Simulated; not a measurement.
AgAu: single-point calculation

AgAu (P1, 2 atoms in the cell), computed with DFT PBEsol, scalar-relativistic, plane waves, PAW, no spin polarisation.

The structure derives from a Materials Project entry. Figures and captions count atoms from 1; the log counts them from 0 in places.

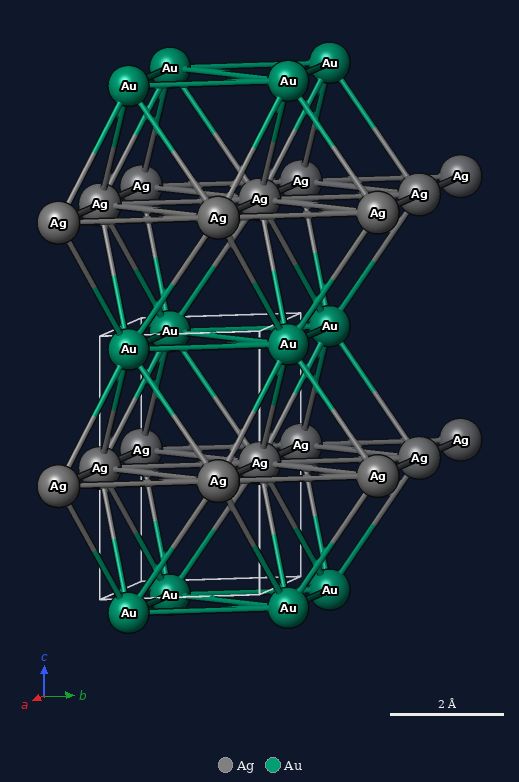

Figure 1. The structure as given in the input (ball-and-stick view of the cell of the calculation, repeated 2 × 2 × 2, seen slightly off an axis). Near neighbours in the crystal (not all of them lie inside the picture): Ag has 6 Ag at 2.94 Å and 6 Au at 2.82 to 2.99 Å; Au has 6 Ag at 2.82 to 2.99 Å and 6 Au at 2.94 Å.

**Summary**

- outcome: converged
- space group (tolerance 0.01 Å): P1 (1)
- electrons treated: 38
- free energy: −20529.3786 eV
- Fermi energy: 18.197 eV
- gap on the k-point mesh: none (metallic)
- pressure: −4.97 GPa
- largest force (length of the vector): 0.362 eV/Å
- hardware: 1 thread of Arm Neoverse N1, 98 GiB of memory available, shared host
- wall time: 1.7 min
- peak memory: 0.85 GiB

**Remarks**

Spin–orbit coupling is left out, which matters for Au.

**Input**
```yaml
crystal:
  lattice:
    - [2.9351665953, 0.0, 0.0]
    - [-1.4675832977, 2.5419288359, 0.0]
    - [0.0, 0.0, 4.69690505]
  atoms:
    - { symbol: Ag, position: [0.0, 0.0, 0.5] }
    - { symbol: Au, position: [0.6485027407, 0.3478408461, -0.0118045923] }
basis:
  ecutwfc: 420
  fft_grid_basis: typed
kpoints:
  mp_grid: { grid: [15, 15, 8] }
hamiltonian:
  xc: pbesol
  pseudopotentials: { kind: paw }
scf:
  occupations: { method: gaussian, width: 0.05 }
output:
  forces: true
  stress: true
  eigenvalues: true
  bader: true
  write_density: true
  volumetric_format: npy
```

Run as:
```bash
dft run input.yaml --threads 1 --pin off --max-ram 2560MiB --backend cpu --events-out ev --progress --plain --runs-dir out
```

**Log**
```
Engine: dft, aarch64-unknown-linux-gnu
Pseudopotentials: kind: paw
Pseudopotential: Ag, paw, valence charge 19, recommended cutoff 420 eV (normal), Ag.paw
Pseudopotential: Au, paw, valence charge 19, recommended cutoff 420 eV (normal), Au.paw
Functional definition: PBEsol
  exchange = pbesol_x
  correlation = pbesol_c
Crystal: 2 atoms, lattice volume = 35.044 Å³
Basis set: ecut = 420 eV, 687 PW (Γ), exchange–correlation on 40×40×64 points (8 copies of the dense FFT grid, shifted against one another)
Bands: 23, of which v1, the nominal top of the filled ones, is band 19 counted from 1 (18 counted from 0)
Symmetry: 1 space group operations
Space group: P1 (ITA 1), of the structure as read, at distance tolerance 3.3e-5 Å
k-points: 901 of 1800 (time reversal used)
Non-local potential: Ag, projectors of the file, l = 0: 3, l = 1: 2, l = 2: 2, l = 3: 1
Non-local potential: Au, projectors of the file, l = 0: 3, l = 1: 2, l = 2: 2, l = 3: 1
PAW form: soft (Blöchl's): semilocal exchange-correlation on the pseudo side does not see the compensation charge
PAW frozen core: Ag, regenerated for the run's functional, and the local potential with it (the file was generated under x = pbe(κ = 0.804, μ = 0.2195149727645171), c = pbe(β = 0.06672455060314922))
PAW frozen core: Au, regenerated for the run's functional, and the local potential with it (the file was generated under x = pbe(κ = 0.804, μ = 0.2195149727645171), c = pbe(β = 0.06672455060314922))
PAW one-centre angular grid: Ag, 590 points (default); XC on 64 Gauss nodes
PAW one-centre angular grid: Au, 590 points (default); XC on 64 Gauss nodes
Initial density: superposition of atomic densities (neutral atoms: chi_scale 0, normalization atom), corrected by the library's trained network
Initial wavefunctions: pseudopotential atomic-orbital guess
Functional: x = pbesol(κ = 0.804, μ = 0.12345679012345678), c = pbesol(β = 0.046)
SCF iter   1: F=—  HF=-20529.384987 eV  |F-HF|=—  |Δ(HF+E_count)|=         —  Δρ=8.77e-3  dr2=2.57e-2  ethr=1.77e-3  ⟨swp⟩=4.8  Hψ=77851  notcnv=0
preconditioner: auto → Kerker (q_TF=auto, 2.765 Å⁻¹)  [metal: Δε(μ)=0.005 eV  Ē_g=10.850 eV  σ=0.050 eV  W_gap=0.06  n_scr=10 (ndim 8)  ℏωp=29.4 eV  f_vac=0.000  D(μ)=0.66/eV (n_scr^D=2)]
SCF iter   2: F=—  HF=-20529.379135 eV  |F-HF|=—  |Δ(HF+E_count)|=   5.85e-3  Δρ=2.75e-3  dr2=2.28e-3  ethr=6.76e-5  ⟨swp⟩=2.6  Hψ=40846  notcnv=0  defer=157
SCF iter   3: F=—  HF=-20529.378577 eV  |F-HF|=—  |Δ(HF+E_count)|=   5.58e-4  Δρ=1.06e-3  dr2=2.29e-4  ethr=5.99e-6  ⟨swp⟩=2.4  Hψ=28103  notcnv=0  defer=157
SCF iter   4: F=—  HF=-20529.378559 eV  |F-HF|=—  |Δ(HF+E_count)|=   1.79e-5  Δρ=2.25e-4  dr2=9.60e-6  ethr=6.03e-7  ⟨swp⟩=2.7  Hψ=38574  notcnv=0  defer=157
SCF iter   5: F=—  HF=-20529.378557 eV  |F-HF|=—  |Δ(HF+E_count)|=   1.91e-6  Δρ=5.61e-5  dr2=8.99e-7  ethr=2.53e-8  ⟨swp⟩=3.0  Hψ=34192  notcnv=0  defer=157
SCF iter   6: F=-20529.378557 eV  HF=-20529.378557 eV  |F-HF|=5.91e-8  |Δ(HF+E_count)|=   9.66e-8  Δρ=1.44e-5  dr2=9.92e-8  ethr=2.63e-10  ⟨swp⟩=5.0  Hψ=75890  notcnv=0
SCF 1 converged in 6 iterations: F = -20529.378557 eV  dr2 = 9.92e-8
  greatest PAW one-centre occupation: 1.001 electrons in one spin orbital (limit 2), on the Au atom at site 1 (counted from 0), in its partial waves of l = 0
SCF converged after 6 iterations
Free energy (F): -20529.378557 eV
Harris-Foulkes:  -20529.378557 eV  (|F-HF|=5.91e-8)
Internal energy: -20529.377738 eV  (E = F + TS)
E sigma→0 (E₀):  -20529.378148 eV
Entropy (-TS):   -0.000819 eV (-0.410 meV/atom)
Fermi energy:    18.197179 eV
--- Per-component energies (eV) ---
  E_band       = -469.332786
  E_kinetic    = 1130.793675
  E_local      = -3990.638474  (includes V_loc(G=0)·N_el)
  E_nonlocal   = 160.267956
  E_hartree    = 1756.691783
  E_xc         = -409.682917
  E_vxc        = -508.192243  (∫ρ·V_xc dr)
  E_paw        = -13400.338715  (= ΣΔE_a)
  E_vpaw       = -774.965697  (= ΣTr[D̂ρ^β])
  E_aug_tail   = 0.001701  (compensation charges beyond the density's cutoff)
  E_ewald      = -5777.104965
  E_core_change = 0.632218  (= ΣΔE_core)
  E_smearing   = -0.000819  (= −TS)
  E_closure    = -0.000000  (closes the sum)
  Σ components = -20529.378557   (vs F -20529.378557, Δ=0.00e0)
--- Forces (eV/Å), atoms counted from 1 ---
  atom   1  Ag    -0.06396821     0.02897273    -0.35485075
  atom   2  Au     0.06396614    -0.02897163     0.35488515
  max |Σ_I F_I| component: 3.44e-5 eV/Å
--- Stress (GPa, compression-positive) ---
       -6.686012       0.370938       0.186700
        0.370938      -6.331134      -0.080758
        0.186700      -0.080758      -1.884676
  P = ⅓ Tr σ = -4.9673 GPa (-49.673 kbar)
--- Band table (eV; the first three rows and the last of 901) ---
  k-point 0: bands = ["-87.2730", "-73.6352", "-38.6899", "-38.5976", "-38.5892", "-37.1236", "-37.0966", "-37.0898", "9.3284", "11.6163", "13.5532", "13.5564", "13.6263", "13.9479", "13.9582", "14.1213", "14.3149", "15.5201", "15.7364", "17.6320", "21.6010", "32.7412", "35.1201"]
  k-point 1: bands = ["-87.2730", "-73.6352", "-38.6892", "-38.5976", "-38.5892", "-37.1245", "-37.0967", "-37.0898", "9.4458", "11.6455", "13.5127", "13.5232", "13.5837", "13.8912", "13.9036", "14.2347", "14.4273", "15.5266", "15.7115", "16.8438", "22.6160", "32.6105", "34.6479"]
  k-point 2: bands = ["-87.2730", "-73.6352", "-38.6875", "-38.5975", "-38.5892", "-37.1265", "-37.0967", "-37.0898", "9.7726", "11.7185", "13.4546", "13.4595", "13.5040", "13.7637", "13.7966", "14.4788", "14.6480", "15.4836", "15.5348", "15.6316", "24.6621", "32.3308", "33.8894"]
  k-point 900: bands = ["-87.2671", "-73.6264", "-38.7251", "-38.6701", "-38.6285", "-37.1934", "-37.1196", "-37.1166", "11.7327", "12.0113", "12.5754", "13.2808", "13.5157", "14.1351", "14.5655", "15.2415", "15.6772", "15.9563", "17.2809", "20.7885", "23.0110", "25.4382", "27.4403"]
--- Bader charges: 2 sites ---
  site symbol  charge [e]  shift [e]
     0     Ag      0.1484     0.0000
     1     Au     -0.1484     0.0000
  estimated error of the sums over rays = 5.1e-4 e
```

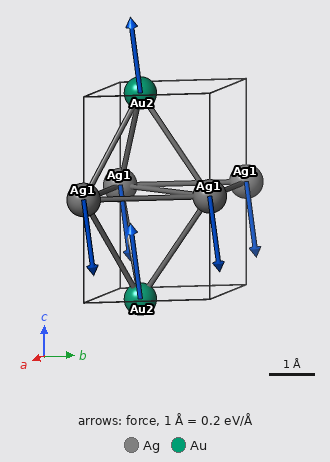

Figure 2. Forces on the atoms as blue arrows (ball-and-stick view of the cell of the calculation, seen slightly off an axis; atoms are numbered from 1 in the order of the input). The largest act on Au2 (0.36 eV/Å); Ag1 (0.36 eV/Å). The geometry is not a stationary point of this energy.

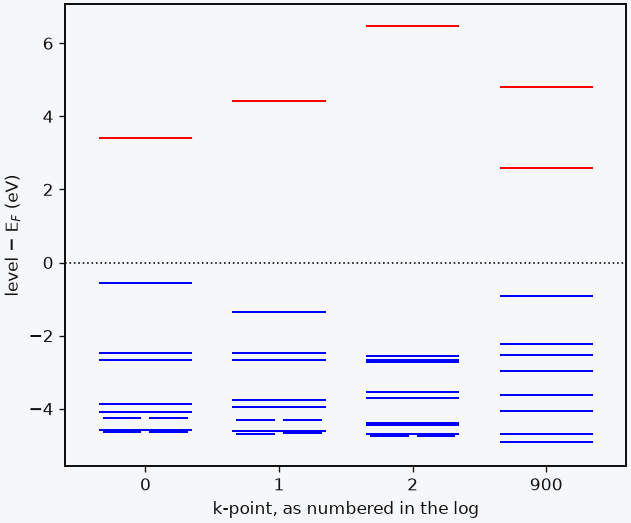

Figure 3. Kohn–Sham levels near the Fermi level (dotted) at the few k-points that the log prints; levels within 0.02 eV of each other stand side by side. The system is metallic on the full mesh.
